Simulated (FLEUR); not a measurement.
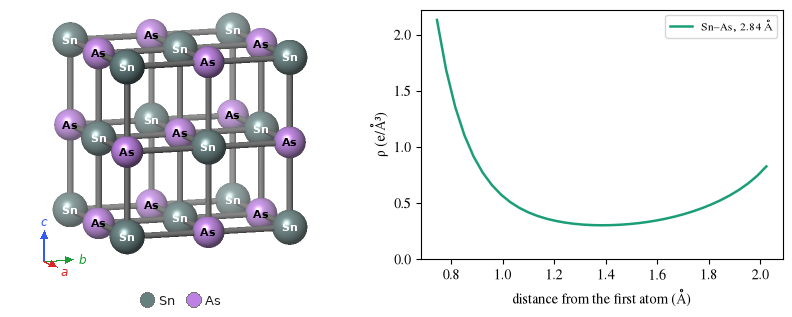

*SnAs. Total electron density along straight lines between neighbouring atoms. The curves leave out the atomic cores. The structure is drawn too.*

Space group Fm-3m.

All numbers below come from FLEUR Kohn-Sham DFT of a periodic cell, PBE, all-electron in FLEUR.

The calculation treats all electrons.

```
Sn As
1.0
     5.68100    0.00000    0.00000
     0.00000    5.68100    0.00000
     0.00000    0.00000    5.68100
Sn As
4 4
Cartesian
  0.0000 0.0000 0.0000
  2.8405 2.8405 0.0000
  2.8405 0.0000 2.8405
  0.0000 2.8405 2.8405
  2.8405 0.0000 0.0000
  0.0000 2.8405 0.0000
  0.0000 0.0000 2.8405
  2.8405 2.8405 2.8405
```

What can be read from the curves?

Sn–As (2.84 Å): the density is about 0.3 e/Å³ at the midpoint.

The PBE band structure behind this (2 atoms in its input) needed 70 s on one thread of Arm Neoverse V1. The command was `inpgen -f crystal.txt -profile moderate; fleur_MPI; fleur_MPI (bands)`. The host was shared with other jobs.
